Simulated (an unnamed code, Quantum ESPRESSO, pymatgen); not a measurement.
# FeSb2: is the PBEsol cell converged?, part 2 of 2

The experiment: a structure determination of FeSb2 (doi:10.3891/acta.chem.scand.23-3043, 1969; from the Crystallography Open Database) gives coordinates of symmetry Pnnm and, in the standard setting, a = 5.8328 Å, b = 6.5376 Å, c = 3.1973 Å; the temperature isn't stated. Of 2 other database entries left by a screen for date, conditions and known doubts (one for each paper, copies merged, outliers from papers on other subjects dropped), 1 agrees within 0.3 % on the edges; their volumes differ by -0.5 to +3.0 %. The paper may order the axes otherwise. The database also has entries of this formula in Pnn2, which weren't examined. The runs start from another database entry of the same phase, one of these (a = 5.8230 Å, b = 6.5230 Å, c = 3.1940 Å). The calculations give a static lattice, without the thermal and zero-point expansion that the measured cell holds, so a cell somewhat smaller than measured can be the better one. Before PBEsol is judged against this, how far do numerical settings move its result?

Plane-wave DFT relaxations.

So far. Step 4 (PBEsol, k-mesh 4×4×8): PBEsol, k-mesh 4×4×8: volume error -5.1 %, against -5.1 % for PBEsol; the edges move by 0.04 % at most.

## 5. PBEsol, cutoff 600 eV

Level of this step: DFT, PBEsol, plane waves, PAW files of the set soft_1, scalar-relativistic, ferromagnetic start, cell and ions relaxed at zero pressure, no thermal or zero-point expansion; PAW set soft_1 (unnamed code).

This run takes the base input with another plane-wave cutoff. Stress converges more slowly with the basis than energy does, so cells feel a low cutoff first.

The input, input.yaml:

```yaml
crystal:
  lattice:
    - [5.823, 0.0, 0.0]
    - [0.0, 6.523, 0.0]
    - [0.0, 0.0, 3.194]
  atoms:
    - { symbol: Fe, position: [0.0, 0.0, 0.0], spin: 3.0 }
    - { symbol: Fe, position: [0.5, 0.5, 0.5], spin: 3.0 }
    - { symbol: Sb, position: [0.1882, 0.6437, 0.0] }
    - { symbol: Sb, position: [0.8118, 0.3563, 0.0] }
    - { symbol: Sb, position: [0.6882, 0.8563, 0.5] }
    - { symbol: Sb, position: [0.3118, 0.1437, 0.5] }
magnetization:
  spin_polarized: true
kpoints:
  mp_grid: { grid: [6, 5, 10] }
scf:
  occupations: { method: fermi_dirac, width: 0.05 }
hamiltonian:
  xc: pbesol
  pseudopotentials: { kind: paw, paw: { folder: soft_1 }, xc_functional: pbe }
relax:
  f_tol: 0.01
  max_steps: 60
  cell: { stress_tol: 0.02 }
output:
  forces: true
  stress: true
basis:
  ecutwfc: 600
```

On the command line:

```
dft run input.yaml --threads 4 --pin off --max-ram 10240MiB --backend cpu --events-out ev --progress --plain --runs-dir out
```

Numbers of over 12 decimals in the logs are rounded to 6 here.

Log:

```text
[...]
Crystal: 6 atoms, lattice volume = 121.319 Å³
Basis set: ecut = 600 eV, 4073 PW (Γ), exchange–correlation on 96×108×54 points (8 copies of the dense FFT grid, shifted against one another)
Bands: 59, of which v1, the nominal top of the filled ones, is band 46 counted from 1 (45 counted from 0)
Symmetry: 8 space group operations
[...]
cell:  # Å, volume = 115.7585 Å³
    - [5.772374, 0, 0]
    - [0, 6.428879, 0]
    - [0, 0, 3.119342]
  atoms:
    - { symbol: Fe, position: [0, 0, 0] }
    - { symbol: Fe, position: [0.5, 0.5, 0.5] }
    - { symbol: Sb, position: [0.191009, 0.646476, 0] }
    - { symbol: Sb, position: [0.808991, 0.353524, 0] }
    - { symbol: Sb, position: [0.691009, 0.853524, 0.5] }
    - { symbol: Sb, position: [0.308991, 0.146476, 0.5] }
[key lines of the parts left out:]
SCF converged after 11 iterations
Magnetization: 0.0000 μB (46.0000 up, 46.0000 down)
Free energy (F): -34530.936005 eV
Fermi energy:    14.433659 eV
P = ⅓ Tr σ = 0.0007 GPa (0.007 kbar)
```

It took 4.5 min on 4 threads of Arm Neoverse V1, shared host; peak memory 1.4 GiB; 18 min of CPU time.

Conventional cell: a = 5.7724 Å (-1.04 %), b = 6.4289 Å (-1.66 %), c = 3.1193 Å (-2.44 %); volume 19.293 Å³ an atom; the starting moments died out.

PBEsol, cutoff 600 eV: volume error -5.1 %, against -5.1 % for PBEsol; the edges move by 0.00 % at most.

## 6. PBEsol, no spin

Spin polarisation is switched off, as a check that the run whose moments died equals one without spin.

input.yaml, the sections that differ from step 5:

```yaml
crystal:
  lattice:
    - [5.823, 0.0, 0.0]
    - [0.0, 6.523, 0.0]
    - [0.0, 0.0, 3.194]
  atoms:
    - { symbol: Fe, position: [0.0, 0.0, 0.0] }
    - { symbol: Fe, position: [0.5, 0.5, 0.5] }
    - { symbol: Sb, position: [0.1882, 0.6437, 0.0] }
    - { symbol: Sb, position: [0.8118, 0.3563, 0.0] }
    - { symbol: Sb, position: [0.6882, 0.8563, 0.5] }
    - { symbol: Sb, position: [0.3118, 0.1437, 0.5] }
scf:
  occupations: { method: fermi_dirac, width: 0.05 }
  max_iter: 80
relax:
  f_tol: 0.01
  max_steps: 30
  cell: { stress_tol: 0.02 }
# kpoints, hamiltonian, output: as in step 5
# magnetization: removed
# basis: removed
```

Log:

```text
[...]
Crystal: 6 atoms, lattice volume = 121.319 Å³
Basis set: ecut = 420 eV, 2381 PW (Γ), exchange–correlation on 80×90×48 points (8 copies of the dense FFT grid, shifted against one another)
Bands: 56, of which v1, the nominal top of the filled ones, is band 46 counted from 1 (45 counted from 0)
Symmetry: 8 space group operations
[...]
k-points: 72 of 300
[...]
cell:  # Å, volume = 115.7640 Å³
    - [5.772446, 0, 0]
    - [0, 6.429016, 0]
    - [0, 0, 3.119387]
  atoms:
    - { symbol: Fe, position: [0, 1.7729301200641903e-19, 0] }
    - { symbol: Fe, position: [0.5, 0.5, 0.500000] }
    - { symbol: Sb, position: [0.191007, 0.646477, 0] }
    - { symbol: Sb, position: [0.808993, 0.353523, 0] }
    - { symbol: Sb, position: [0.691007, 0.853523, 0.500000] }
    - { symbol: Sb, position: [0.308993, 0.146477, 0.500000] }
[key lines of the parts left out:]
SCF converged after 7 iterations
Free energy (F): -34530.926187 eV
Fermi energy:    14.433565 eV
P = ⅓ Tr σ = 0.0066 GPa (0.066 kbar)
```

Run time: 48 s. Hardware: 4 threads; peak memory 0.7 GiB; 3.1 min of CPU time.

Conventional cell: a = 5.7725 Å (-1.03 %), b = 6.4290 Å (-1.66 %), c = 3.1194 Å (-2.44 %); volume 19.294 Å³ an atom.

PBEsol, no spin: volume error -5.1 %, against -5.1 % for PBEsol; the edges move by 0.00 % at most, and both runs are without moments.

## 7. All runs together

```csv
run,Δa (%),Δb (%),Δc (%),ΔV (%),largest atom shift from the start (Å),wall time
PBEsol,-1.03,-1.66,-2.44,-5.1,0.024,2.9 min
"PBEsol, k-mesh 3×2×5",-1.43,-1.45,-2.13,-4.9,0.026,31 s
"PBEsol, k-mesh 4×4×8",-1.01,-1.66,-2.48,-5.1,0.024,97 s
"PBEsol, cutoff 600 eV",-1.04,-1.66,-2.44,-5.1,0.024,4.5 min
"PBEsol, no spin",-1.03,-1.66,-2.44,-5.1,0.024,48 s
```

Shifts are changes of fractional coordinates times the final cell. The unnamed code times are on 4 threads of Arm Neoverse V1, shared host.

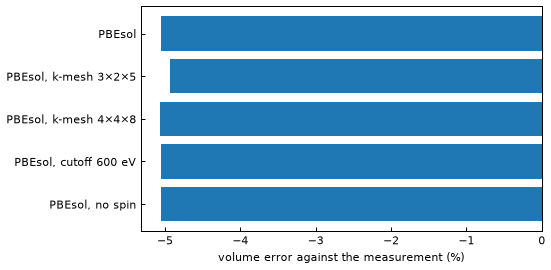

Volume error of each run; bars to the left are cells smaller than measured.

## 8. Outcome

| Property | Result |
| --- | --- |
| measured volume | 20.320 Å³ an atom |
| PBEsol, base settings | 19.294 Å³ an atom (-5.1 %) |
| range over the runs of the table | -5.1 to -4.9 % |

In words: Among the runs of the table, settings move the PBEsol volume by 0.1 points at most (PBEsol, k-mesh 3×2×5) and single edges by 0.40 %, against a volume error of -5.1 % in the base run. A higher cutoff moves no edge by more than 0.01 %; the mesh wasn't tightened in the runs shown. Thermal and zero-point motion add to the measured volume, from a few tenths of a percent in stiff or open networks to a few percent in soft salts, soft metals and crystals of the lightest elements. A static lattice lacks it, so the fair target lies below the measured volume, by an amount that wasn't calculated. The other entries differ from the reference by up to 3.0 % in volume. The series held 13 more runs that this account leaves out, of which 6 used unsound settings on purpose and 2 others didn't finish. Their results may lie outside the ranges given here.

[Logs are printed without paths, hosts, clocks, repeated set-up lines and the standing remarks that a program may print on its own settings, such as how far it seeks lower states.]

[Hosts, paths, dates, database ids (printed as entryN), source tags and the programs' standing remarks are cut or masked in the printed files.]

[Quantum ESPRESSO's closing line is left out.]

[This study's Quantum ESPRESSO runs used version 7.5.]
